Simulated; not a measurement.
# Formation energies of native defects in LiCl

Native defects in LiCl (Fm3̄m): a Cl vacancy (V_Cl); a Cl interstitial (Cl_i), placed in a void with 8 neighbours; a Li vacancy (V_Li). All were run with PBE. Each line is the lowest formation energy of one defect, its slope the charge, its dots the transition levels.

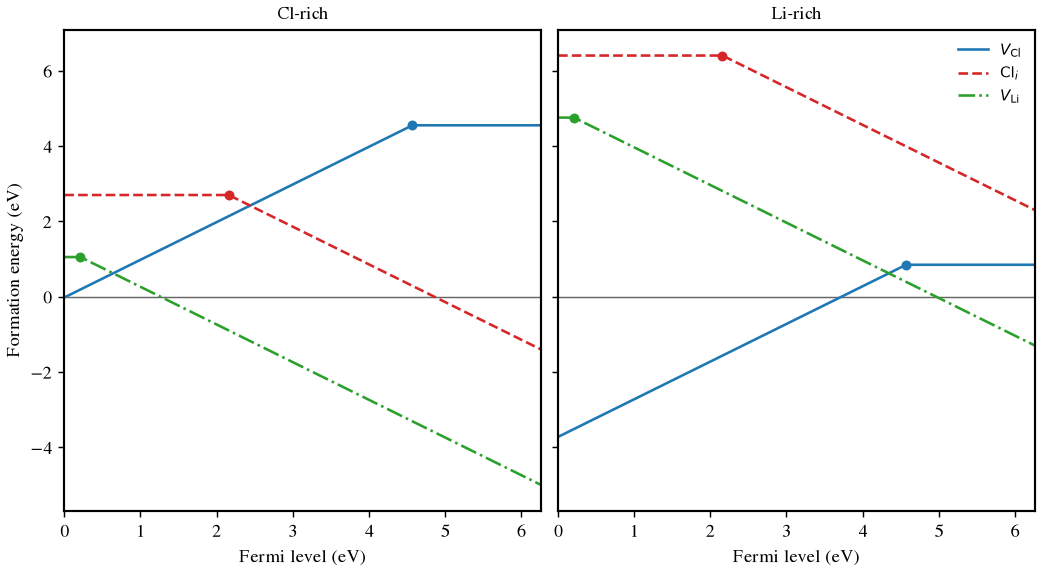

Under Cl-rich conditions the cheapest of these three at the valence edge is V_Cl (+1, −0.02 eV) and at the conduction edge V_Li (−1, −5.00 eV). The cheapest positive and the cheapest negative defect cost the same with the Fermi level 0.64 eV above the valence edge; with these defects alone it would settle close to there. Under Li-rich conditions the cheapest of these three at the valence edge is V_Cl (+1, −3.73 eV) and at the conduction edge V_Li (−1, −1.30 eV). The cheapest positive and the cheapest negative defect cost the same with the Fermi level 4.35 eV above the valence edge; with these defects alone it would settle close to there. Antisites weren't run.

```
defect  charge states  transition levels above the valence edge (eV)
  V_Cl        +1 to 0                                   +1/0 at 4.57
  Cl_i        0 to −1                                   0/−1 at 2.16
  V_Li        0 to −1                                   0/−1 at 0.21
```

Charged states carry finite-size corrections of up to 0.28 eV. Where a line runs below zero the crystal would take up the defect until the Fermi level has moved. The gap of 6.26 eV is that of PBE, which is as a rule too small; with a hybrid functional levels can move by an eV or more too. Each limit is set by that element alone; where another compound of these elements is stable, the true range is narrower.

Unless a measurement is named, the values are calculated.

Measured cost of this study's runs, whether or not they are used above, all on 4 threads of Arm Neoverse V2, shared host:

| run | level | formula | atoms | charge | k-mesh | cutoff | runs | wall time |
| --- | --- | --- | --- | --- | --- | --- | --- | --- |
| relaxation of atoms | PBE, spin-polarised | Li27Cl26; Li27Cl28; Li26Cl27 | 53 to 55 | 0 | 1×1×1 | 420 eV | 3 | 26 to 80 s each |
| relaxation of atoms | PBE | Li27Cl26; Li27Cl28; Li26Cl27 | 53 to 55 | -1 to +1 | 1×1×1 | 420 eV | 3 | 13 to 17 s each |
| SCF and bands | PBE | LiCl | 2 | 0 | 3×3×3 to 6×6×6 | 420 eV | 6 | 0.43 to 0.76 s each |
| SCF and fields at the nuclei, from a saved state | PBE, spin-polarised | Li27Cl26; Li27Cl28; Li26Cl27 | 53 to 55 | 0 | 2×2×2 | 420 eV | 3 | 1.7 to 1.9 min each |
| SCF, from a saved state | PBE | Li27Cl26; Li27Cl28; Li26Cl27 | 53 to 55 | -1 to +1 | 2×2×2 | 420 eV | 3 | 50 to 54 s each |
| SCF, from a saved state | PBE, spin-polarised | Li27Cl26; Li27Cl28; Li26Cl27 | 53 to 55 | 0 | 2×2×2 | 420 eV | 3 | 1.7 to 2.1 min each |
| place-levels (post-processing) | PBE | Li27Cl26; Li27Cl28; Li26Cl27 | 53 to 55 | 0 | – | – | 3 | 0.17 to 0.18 s each |

Each time is that of one step. Some steps read the files of earlier runs, which need not all be listed here.
